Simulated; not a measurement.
# CH₆AlBS₂: single points with varied inputs, part 2 of 2

Gaussian basis; the settings change from run to run. Earlier steps stand in the parts before.

## 7. rPW86-PBE/pcseg-2

This run has atoms shaken by 0.03 Å, D3(BJ) dispersion, high accuracy.

in.yaml reads:

```yaml
crystal:
  periodic: [false, false, false]
  atoms:
    - {symbol: C, position_ang: [-1.914975, 0.411291, 0.048616]}
    - {symbol: B, position_ang: [-0.419697, 0.089536, -0.160082]}
    - {symbol: Al, position_ang: [1.347033, 0.233120, 0.860678]}
    - {symbol: S, position_ang: [0.461528, -1.768056, 0.099074]}
    - {symbol: S, position_ang: [0.210010, -0.817143, -1.660530]}
    - {symbol: H, position_ang: [-2.196335, 1.326285, -0.455191]}
    - {symbol: H, position_ang: [-2.210612, 0.430733, 1.076429]}
    - {symbol: H, position_ang: [-2.559911, -0.442573, -0.424050]}
    - {symbol: H, position_ang: [2.401656, 0.338046, 2.007101]}
    - {symbol: H, position_ang: [2.832261, 0.242707, -0.500495]}
    - {symbol: H, position_ang: [2.293843, 0.092229, -1.041575]}
basis:
  gaussian: {orbitals: pcseg-2}
hamiltonian: {xc: {name: rPW86-PBE}, dispersion: d3bj}
accuracy: high
output: {forces: true}
```

Started as:

```console
$ dft run in.yaml --threads 4 --pin off --events-out ev --progress --plain --max-ram 10444MiB
```

What it wrote (excerpt; [...] marks lines left out):

```text
Functional definition: rPW86-PBE
  name "rPW86-PBE"
  cite "Murray, Lee & Langreth, J. Chem. Theory Comput. 5, 2754 (2009) doi:10.1021/ct900365q"
  cite "Perdew, Burke & Ernzerhof, Phys. Rev. Lett. 77, 3865 (1996) doi:10.1103/PhysRevLett.77.3865"
  parent pbe
[...]
4527 factors; integrals over basis functions are off by at most 2.1e-8 eV
[...]
mean field -30112.15984073 eV, -1106.6014633918 hartree, gradient 5.3e-8 eV, S^2 0.000000; 0 other end points of the search recorded, 0 dependent functions left out
[...]
reference -30112.15985671 eV, -1106.6014639791 hartree; 31, 31 occupied and 215, 215 virtual orbitals, 4527 factors
Total energy: -30112.49346749 eV, -1106.6137239491 hartree
Atom 0 at    -1.914975     0.411291     0.048616 Å, force    -1.294087    -2.188291    -1.113062 eV/Å
Atom 1 at    -0.419697     0.089536    -0.160082 Å, force     0.392063     0.549921     0.127789 eV/Å
Atom 2 at     1.347033     0.233120     0.860678 Å, force    -0.007047     0.404517     0.004885 eV/Å
Atom 3 at     0.461528    -1.768056     0.099074 Å, force    -0.020036    -1.502417     1.457409 eV/Å
Atom 4 at     0.210010    -0.817143    -1.660530 Å, force     0.078615     0.591827    -1.993881 eV/Å
Atom 5 at    -2.196335     1.326285    -0.455191 Å, force    -0.125377     0.442115    -0.077818 eV/Å
Atom 6 at    -2.210612     0.430733     1.076429 Å, force    -0.222669     0.348180     0.825561 eV/Å
Atom 7 at    -2.559911    -0.442573    -0.424050 Å, force     0.867925     1.314706     0.569957 eV/Å
Atom 8 at     2.401656     0.338046     2.007101 Å, force     0.255500     0.028227     0.331036 eV/Å
Atom 9 at     2.832261     0.242707    -0.500495 Å, force     0.075132     0.014713    -0.106688 eV/Å
Atom 10 at     2.293843     0.092229    -1.041575 Å, force    -0.000019    -0.003498    -0.025189 eV/Å
Dipole moment:     0.284746     0.246263     0.126584 e Å
```

It took 23 s on 4 threads of Arm Neoverse V2, shared host; peak memory 1.8 GiB.

Largest force 2.775 eV/Å, dipole 1.91 D.

## 8. PBE-QIDH/def2-TZVPP

Set apart from the defaults: atoms shaken by 0.03 Å, density fitting with def2-universal-jkfit.

in.yaml reads:

```yaml
crystal:
  periodic: [false, false, false]
  atoms:
    - {symbol: C, position_ang: [-1.961706, 0.346982, 0.045574]}
    - {symbol: B, position_ang: [-0.460810, 0.026832, -0.134489]}
    - {symbol: Al, position_ang: [1.349661, 0.248630, 0.855961]}
    - {symbol: S, position_ang: [0.372287, -1.866035, 0.193949]}
    - {symbol: S, position_ang: [0.264554, -0.823764, -1.714834]}
    - {symbol: H, position_ang: [-2.225245, 1.269269, -0.436263]}
    - {symbol: H, position_ang: [-2.238521, 0.492000, 1.072473]}
    - {symbol: H, position_ang: [-2.597920, -0.463963, -0.377414]}
    - {symbol: H, position_ang: [2.343028, 0.403521, 1.993605]}
    - {symbol: H, position_ang: [2.858727, 0.228110, -0.479873]}
    - {symbol: H, position_ang: [2.279927, 0.112602, -1.036717]}
basis:
  gaussian: {orbitals: def2-TZVPP, fitting: {mean_field: def2-universal-jkfit}}
hamiltonian: {xc: {name: PBE-QIDH}}
output: {forces: true}
```

Launched as before.

What it wrote (excerpt; [...] marks lines left out):

```text
Functional definition: PBE-QIDH
  name "PBE-QIDH"
  cite "Brémond, Sancho-García, Pérez-Jiménez & Adamo, J. Chem. Phys. 141, 031101 (2014) doi:10.1063/1.4890314"
  cite "Perdew, Burke & Ernzerhof, Phys. Rev. Lett. 77, 3865 (1996) doi:10.1103/PhysRevLett.77.3865"
[...]
642 factors; integrals over basis functions are off by at most 1.3e0 eV
[...]
mean field -30052.05209555 eV, -1104.3925444988 hartree, gradient 6.6e-6 eV, S^2 0.000000; 0 other end points of the search recorded, 0 dependent functions left out
17 core orbitals not correlated: weight in the atoms' cores, before any rotation towards them, 1.000 or more for the frozen orbitals, at most 0.000 for the correlated occupied ones
reference -30052.05210976 eV, -1104.3925450211 hartree; 14, 14 occupied and 241, 241 virtual orbitals, 642 factors
second order -23.25204297 eV of doubles, -0.00000000 eV of singles
[...]
Atom 1 at    -0.460810     0.026832    -0.134489 Å, force     1.202183    -0.067158    -0.337304 eV/Å
Atom 2 at     1.349661     0.248630     0.855961 Å, force    -1.143693    -0.496793    -0.915027 eV/Å
Atom 3 at     0.372287    -1.866035     0.193949 Å, force     0.071917     1.135194    -1.148379 eV/Å
Atom 4 at     0.264554    -0.823764    -1.714834 Å, force    -0.250445    -0.459626     1.636163 eV/Å
Atom 5 at    -2.225245     1.269269    -0.436263 Å, force    -0.032027     0.416885    -0.468089 eV/Å
Atom 6 at    -2.238521     0.492000     1.072473 Å, force    -0.065292    -0.103149     0.558766 eV/Å
Atom 7 at    -2.597920    -0.463963    -0.377414 Å, force     0.378851     0.640740     0.279646 eV/Å
Atom 8 at     2.343028     0.403521     1.993605 Å, force     0.645843     0.081233     0.617669 eV/Å
Atom 9 at     2.858727     0.228110    -0.479873 Å, force    -0.632171    -0.089572    -0.698322 eV/Å
Atom 10 at     2.279927     0.112602    -1.036717 Å, force     0.584583     0.042600     0.835660 eV/Å
Dipole moment:     0.363710     0.351857     0.180010 e Å
```

Run time: 9.5 s. Hardware: 4 threads of Arm Neoverse V2, shared host; peak memory 0.68 GiB.

Largest force 1.718 eV/Å, dipole 2.58 D.

## 9. revPBE/STO-3G

This run has unrestricted orbitals, D4 dispersion, high accuracy.

in.yaml reads:

```yaml
crystal:
  periodic: [false, false, false]
  atoms:
    - {symbol: C, position_ang: [-1.954830, 0.350843, 0.041799]}
    - {symbol: B, position_ang: [-0.422679, 0.096285, -0.165627]}
    - {symbol: Al, position_ang: [1.336820, 0.204784, 0.872437]}
    - {symbol: S, position_ang: [0.416174, -1.827132, 0.150113]}
    - {symbol: S, position_ang: [0.239528, -0.832751, -1.669699]}
    - {symbol: H, position_ang: [-2.229448, 1.283688, -0.463764]}
    - {symbol: H, position_ang: [-2.224302, 0.471799, 1.093623]}
    - {symbol: H, position_ang: [-2.568886, -0.445870, -0.387157]}
    - {symbol: H, position_ang: [2.390372, 0.368851, 2.047670]}
    - {symbol: H, position_ang: [2.828600, 0.233449, -0.502143]}
    - {symbol: H, position_ang: [2.254050, 0.039155, -0.996553]}
basis:
  gaussian: {orbitals: STO-3G}
magnetization: {spin_polarized: true, initial_magnetization: 0}
hamiltonian: {xc: {name: revPBE}, dispersion: d4}
accuracy: high
output: {forces: true}
```

Launched as before.

What it wrote (excerpt; [...] marks lines left out):

```text
Functional definition: revPBE
  name "revPBE"
  cite "Zhang & Yang, Phys. Rev. Lett. 80, 890 (1998) doi:10.1103/PhysRevLett.80.890"
  cite "Perdew, Burke & Ernzerhof, Phys. Rev. Lett. 77, 3865 (1996) doi:10.1103/PhysRevLett.77.3865"
[...]
932 factors; integrals over basis functions are off by at most 1.9e-8 eV
[...]
mean field -29731.42556587 eV, -1092.6097368616 hartree, gradient 9.8e-8 eV, S^2 0.000000; 0 other end points of the search recorded, 0 dependent functions left out
[...]
reference -29731.42556907 eV, -1092.6097369792 hartree; 31, 31 occupied and 12, 12 virtual orbitals, 932 factors
Total energy: -29732.35098865 eV, -1092.6437455217 hartree
Atom 0 at    -1.954830     0.350843     0.041799 Å, force     0.296805     0.195589     0.062508 eV/Å
Atom 1 at    -0.422679     0.096285    -0.165627 Å, force     2.161575    -0.737272     0.134411 eV/Å
Atom 2 at     1.336820     0.204784     0.872437 Å, force    -1.312443    -0.397956     1.041003 eV/Å
Atom 3 at     0.416174    -1.827132     0.150113 Å, force     0.411879     0.237361     1.768387 eV/Å
Atom 4 at     0.239528    -0.832751    -1.669699 Å, force     0.184753     1.057784    -1.394912 eV/Å
Atom 5 at    -2.229448     1.283688    -0.463764 Å, force    -0.287485     0.455552    -0.239867 eV/Å
Atom 6 at    -2.224302     0.471799     1.093623 Å, force    -0.275856     0.030615     0.567657 eV/Å
Atom 7 at    -2.568886    -0.445870    -0.387157 Å, force    -0.404365    -0.381010    -0.166938 eV/Å
Atom 8 at     2.390372     0.368851     2.047670 Å, force    -0.636102    -0.216911    -0.853433 eV/Å
Atom 9 at     2.828600     0.233449    -0.502143 Å, force    -0.102231    -0.031855    -0.292818 eV/Å
Atom 10 at     2.254050     0.039155    -0.996553 Å, force    -0.036530    -0.211897    -0.625998 eV/Å
Dipole moment:     0.496195     0.182269     0.180360 e Å
```

It took 2.1 s on 4 threads of Arm Neoverse V2, shared host.

Largest force 2.288 eV/Å, dipole 2.68 D, ⟨S²⟩ 0.000.

## 10. wB97M-V/STO-3G

Options: charge +1, multiplicity 2, restricted open-shell orbitals.

Changes to in.yaml since step 9:

```diff
@@ -16,5 +16,4 @@
   gaussian: {orbitals: STO-3G}
-magnetization: {spin_polarized: true, initial_magnetization: 0}
-hamiltonian: {xc: {name: revPBE}, dispersion: d4}
-accuracy: high
-output: {forces: true}
+total_charge: 1
+magnetization: {spin_polarized: false, initial_magnetization: 1}
+hamiltonian: {xc: {name: wB97M-V}}
```

Same command.

What it wrote (excerpt; [...] marks lines left out):

```text
Functional definition: wB97M-V
  name "wB97M-V"
  cite "Mardirossian & Head-Gordon, J. Chem. Phys. 144, 214110 (2016) doi:10.1063/1.4952647"
  cite "Becke, J. Chem. Phys. 107, 8554 (1997) doi:10.1063/1.475007"
  cite "Vydrov & Van Voorhis, J. Chem. Phys. 133, 244103 (2010) doi:10.1063/1.3521275"
  # Of w^i u^j: cxij and so on, Table III.
[...]
  gx(w, u) = 1 - cx + cx01*u + cx10*w
  gss(w, u) = css00 + css04*u^4 + css10*w + css20*w^2 + css43*w^4*u^3
  gos(w, u) = cos00 + cos10*w + (cos20 + cos21*u)*w^2 + (cos60 + cos61*u)*w^6
[...]
      + integral(e_c_pw_mod_opposite_spin*gos(b97_w_opposite, b97_u_opposite)) + vv10(b, c)
510 factors; integrals over basis functions are off by at most 1.1e-4 eV
221 factors; integrals over basis functions are off by at most 2.5e-6 eV
[...]
mean field -29734.24131803 eV, -1092.7132138449 hartree, gradient 4.7e-5 eV, S^2 0.750000; 2 other end points of the search recorded, 0 dependent functions left out
reference -29734.24134835 eV, -1092.7132149591 hartree; 31, 30 occupied and 12, 13 virtual orbitals, 510 factors
Total energy: -29734.24134835 eV, -1092.7132149591 hartree
```

Run time: 4.3 s. Hardware: 4 threads of Arm Neoverse V2, shared host; peak memory 0.34 GiB.

## 11. The runs in one table

| level | charge | multiplicity | geometry | functions | energy (eV) | time |
| --- | --- | --- | --- | --- | --- | --- |
| B3LYP/cc-pVTZ-DK | 0 | 1 | relaxed | 246 | -30154.036 | 3.6 s |
| rPW86-PBE/def2-TZVPD | 0 | 1 | relaxed | 263 | -30176.037 | 9.5 s |
| r2SCAN/STO-3G | 0 | 1 | scaled | 43 | -29728.096 | 2 s |
| B3LYP5/cc-pVDZ | 0 | 1 | shaken | 112 | -30073.614 | 3.8 s |
| BLYP/def2-TZVP | 0 | 1 | shaken | 209 | -30078.734 | 3.7 s |
| rPW86-PBE/pcseg-2 | 0 | 1 | shaken | 246 | -30112.493 | 23 s |
| PBE-QIDH/def2-TZVPP | 0 | 1 | shaken | 272 | -30059.803 | 9.5 s |
| revPBE/STO-3G | 0 | 1 | relaxed | 43 | -29732.351 | 2.1 s |
| wB97M-V/STO-3G | 1 | 2 | relaxed | 43 | -29734.241 | 4.3 s |

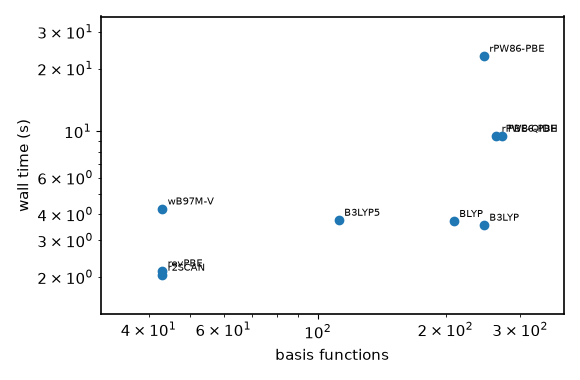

Wall time against the number of basis functions (shared host).

## 12. Outcome

The summary covers parts 1 to 2.

| quantity | value |
| --- | --- |
| runs | 9 |
| quickest | r2SCAN/STO-3G, 2 s |
| slowest | rPW86-PBE/pcseg-2, 23 s |
| spread of total energies, same state and geometry | 443.7 eV |
| dipole, same state and geometry | 1.83 to 2.68 D |

What this shows: rPW86-PBE/pcseg-2 took 11 times as long as r2SCAN/STO-3G. The jobs differ in tasks and options as well as level. The totals spread over 444 eV; they can't be compared across methods or bases. Some of these runs are scalar-relativistic and others not, which shifts the totals of all-electron atoms past neon by several eV an atom and more; core potentials, where a basis has them, take the core out of the total altogether. At the PBE0-D4/def2-TZVP geometry and in the same state, the sound runs without point charges leave forces up to 2.29 eV/Å (revPBE/STO-3G), against 2.8 eV/Å where the atoms were moved. At that geometry and state the dipole changes by 46 % between the lowest and highest value.
